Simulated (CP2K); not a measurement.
## Electronic structure of CdHgTe$_{2}$ (slab) in real space

Input

```
&GLOBAL
  PROJECT cdhgte2_workfunction
  RUN_TYPE ENERGY_FORCE
  PRINT_LEVEL LOW
&END GLOBAL
&FORCE_EVAL
  METHOD QS
  &DFT
    BASIS_SET_FILE_NAME BASIS_MOLOPT_UZH
    POTENTIAL_FILE_NAME POTENTIAL_UZH
    SURFACE_DIPOLE_CORRECTION T
    SURF_DIP_DIR Z
    SURF_DIP_POS 0.0
    &MGRID
      CUTOFF 450
      REL_CUTOFF 60
      NGRIDS 5
    &END MGRID
    &QS
      METHOD GPW
      EPS_DEFAULT 1.0E-10
    &END QS
    &KPOINTS
      SCHEME MONKHORST-PACK 7 7 1
      GAMMA_CENTERED T
      SYMMETRY T
      SYMMETRY_BACKEND SPGLIB
    &END KPOINTS
    &SCF
      SCF_GUESS ATOMIC
      EPS_SCF 1.0E-6
      MAX_SCF 100
      ADDED_MOS 22
      CHOLESKY OFF
      EPS_EIGVAL 1.0E-7
      &DIAGONALIZATION ON
        ALGORITHM STANDARD
      &END DIAGONALIZATION
      &MIXING ON
        METHOD BROYDEN_MIXING
        ALPHA 0.2
        BETA 1.5
        NBUFFER 8
      &END MIXING
      &SMEAR ON
        METHOD FERMI_DIRAC
        ELECTRONIC_TEMPERATURE [K] 580.226
      &END SMEAR
    &END SCF
    &XC
      &XC_FUNCTIONAL
        &GGA_X_PBE
        &END GGA_X_PBE
        &GGA_C_PBE
        &END GGA_C_PBE
      &END XC_FUNCTIONAL
    &END XC
    &PRINT
      &KPOINTS ON
      &END KPOINTS
      &MULLIKEN ON
      &END MULLIKEN
      &MO ON
        ENERGIES T
        OCCUPATION_NUMBERS T
        &EACH
          QS_SCF 0
        &END EACH
        ADD_LAST NUMERIC
      &END MO
      &LOWDIN ON
      &END LOWDIN
      &HIRSHFELD ON
        SHAPE_FUNCTION DENSITY
      &END HIRSHFELD
      &E_DENSITY_CUBE ON
        STRIDE 1
      &END E_DENSITY_CUBE
      &V_HARTREE_CUBE ON
        STRIDE 1
      &END V_HARTREE_CUBE
      &ELF_CUBE ON
        STRIDE 1
      &END ELF_CUBE
    &END PRINT
  &END DFT
  &SUBSYS
    &CELL
      A 4.6472614031 0.0000000000 0.0000000000
      B -2.3236307016 4.0246464332 0.0000000000
      C 0.0000000000 0.0000000000 27.3231238976
      PERIODIC XYZ
    &END CELL
    &COORD
      Te  2.3236307016 1.3415488111 7.5000000000
      Hg  0.0000000000 0.0000000000 8.4522471213
      Te  0.0000000001 0.0000000000 11.3036592838
      Cd  0.0000000000 2.6830976222 12.2397706978
      Te  0.0000000000 2.6830976222 15.0833531998
      Hg  2.3236307016 1.3415488111 16.0356003211
      Te  2.3236307016 1.3415488111 18.8870124836
      Cd  0.0000000001 0.0000000000 19.8231238976
    &END COORD
    &KIND Te
      BASIS_SET TZVP-MOLOPT-PBE-GTH-q6
      POTENTIAL GTH-PBE-q6
    &END KIND
    &KIND Hg
      BASIS_SET TZVP-MOLOPT-PBE-GTH-q12
      POTENTIAL GTH-PBE-q12
    &END KIND
    &KIND Cd
      BASIS_SET TZVP-MOLOPT-PBE-GTH-q12
      POTENTIAL GTH-PBE-q12
    &END KIND
    &PRINT
      &ATOMIC_COORDINATES ON
      &END ATOMIC_COORDINATES
      &CELL ON
      &END CELL
    &END PRINT
  &END SUBSYS
  &PRINT
    &FORCES ON
    &END FORCES
  &END PRINT
&END FORCE_EVAL
```

Launched as:

```sh
OMP_NUM_THREADS=2 cp2k.psmp -i cdhgte2_workfunction.inp -o cdhgte2_workfunction.out
```

Not relaxed (largest force 0.8 eV/Å).

All numbers below come from Kohn-Sham DFT of a periodic cell, PBE, GTH-PBE with UZH-TZVP basis (CP2K).

Core electrons are replaced by pseudopotentials, and the valence fields are smoothed inside the atomic spheres.

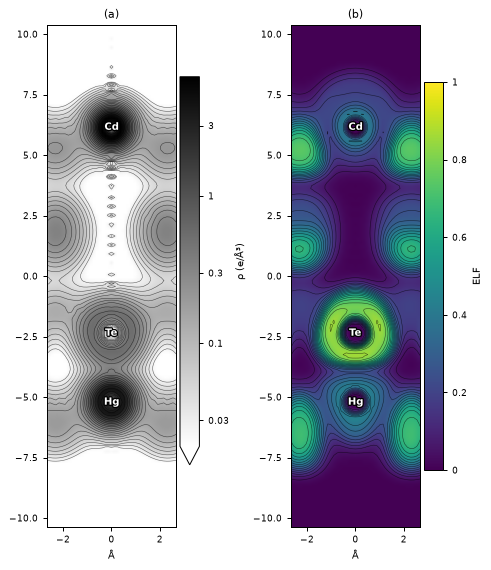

Figure 1. (a) valence charge density (pseudo); (b) ELF on the (100) plane of the calculation cell, a cut from vacuum to vacuum.

Question: Read the bonding off the picture.

Answer: Atoms in the plane: Hg, Te and Cd.
Hg–Te (2.85 Å): ρ at the midpoint is about 0.33 e/Å³; the ELF is about 0.40 at the midpoint and 0.25 at its lowest between the atoms.
The density dies away to nearly zero in the vacuum.

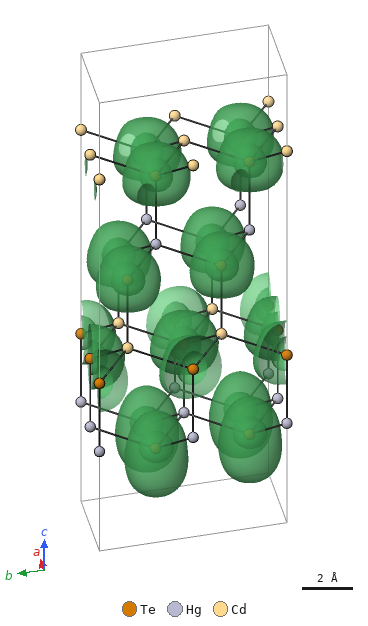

Figure 2. Isosurface of the ELF at 0.7 (green), seen at an oblique angle. Core shells and regions of very low density are left out. Sticks mark near contacts.

Question: What do the ELF domains correspond to?

Answer: At this value the surface marks out four regions wrapped around Te (the valence shell of each), counted in one cell of 8 atoms. Counts are for one cell; the picture repeats the cell along the surface. Profiles from the grid: Cd–Te (2.84 Å): the ELF is about 0.50 at the midpoint.

The CP2K run behind this took 90 s of wall time on 2 threads of Arm Neoverse V2. The host was shared with other jobs, which can slow a run.
